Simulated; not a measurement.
# MoS2: the cost of one run

Method: DFT PBE+U (U_eff = 8 eV on Mo d), plane waves, PAW.

The COD entry's cell or inner coordinates are ideal or old and differ from later refinements, so a difference from it is no clean test against experiment.

## (1) The starting structure

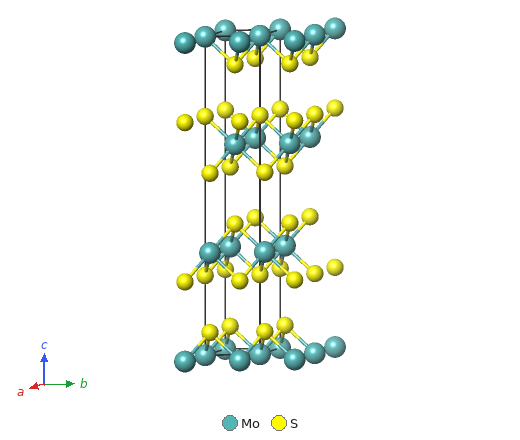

Start, viewed slightly off an axis; molybdenum teal, sulfur yellow. 2×2×1 cells are drawn. Atoms on the faces are drawn again on the opposite ones. The cell drawn here is the conventional one.

As a file:

```cif
data_structure
_symmetry_space_group_name_H-M 'R-3m:H'
_symmetry_Int_Tables_number 166
_cell_length_a 3.1710
_cell_length_b 3.1710
_cell_length_c 18.3450
_cell_angle_alpha 90.000
_cell_angle_beta 90.000
_cell_angle_gamma 120.000
_cell_volume 159.75
loop_
_atom_site_label
_atom_site_type_symbol
_atom_site_symmetry_multiplicity
_atom_site_Wyckoff_symbol
_atom_site_fract_x
_atom_site_fract_y
_atom_site_fract_z
_atom_site_occupancy
Mo1 Mo 3 a 0.00000 0.00000 0.00000 1
S1 S 6 c 0.00000 0.00000 0.75000 1
```

Magnetic order typed: ferromagnetic.

An earlier series on this cell reached its lowest free state from «from atoms, default search», perhaps among other starts.

## (2) Random orbitals: single harmonics, second filling

Input file input.yaml:

```yaml
crystal:
  lattice:
    - [1.58550029, 0.91538902, 6.11499825]
    - [-1.58550029, 0.91538902, 6.11499825]
    - [0.0, -1.83077804, 6.11499825]
  atoms:
    - { symbol: Mo, position: [0.0, 0.0, 0.0], spin: 0.3 }
    - { symbol: S, position: [0.75, 0.75, 0.75] }
    - { symbol: S, position: [0.25, 0.25, 0.25] }
basis:
  ecutwfc: 420
  ecutrho_ratio: 4
kpoints:
  mp_grid: { grid: [7, 7, 7] }
hamiltonian:
  xc: pbe
  hubbard:
    sites:
      - { site: 0, l: d, u_eff: 8.0, starting_ns: [{ spin: up, occupation_matrix: s0up }, { spin: down, occupation_matrix: s0down }] }
    occupation_matrices:
      s0up:
        matrix:
          - [0.97, 0.0, 0.0, 0.0, 0.0]
          - [0.0, 0.02, 0.0, 0.0, 0.0]
          - [0.0, 0.0, 0.02, 0.0, 0.0]
          - [0.0, 0.0, 0.0, 0.02, 0.0]
          - [0.0, 0.0, 0.0, 0.0, 0.02]
      s0down:
        matrix:
          - [0.97, 0.0, 0.0, 0.0, 0.0]
          - [0.0, 0.02, 0.0, 0.0, 0.0]
          - [0.0, 0.0, 0.02, 0.0, 0.0]
          - [0.0, 0.0, 0.0, 0.02, 0.0]
          - [0.0, 0.0, 0.0, 0.0, 0.02]
    ns_hold: until_converged
scf:
  occupations: { method: gaussian, width: 0.05 }
  lower_state_search: "off"
  max_iter: 150
output:
  forces: true
  stress: true
  eigenvalues: true
  populations: true
  hubbard: { sites: [{ site: 0, l: d }] }
magnetization:
  spin_polarized: true
```

The typed matrices put 0.97 on the chosen orbitals and 0.02 on the others, and are held until the SCF converges, then released.

The run is started by

```
> dft run input.yaml --threads 2 --pin off --max-ram 3072MiB --backend cpu --events-out ev --progress --plain --runs-dir out
```

Q: Estimate wall time and peak memory on 2 threads of Arm Neoverse V2, shared host.

About 12 s, with a peak of 0.39 GiB.
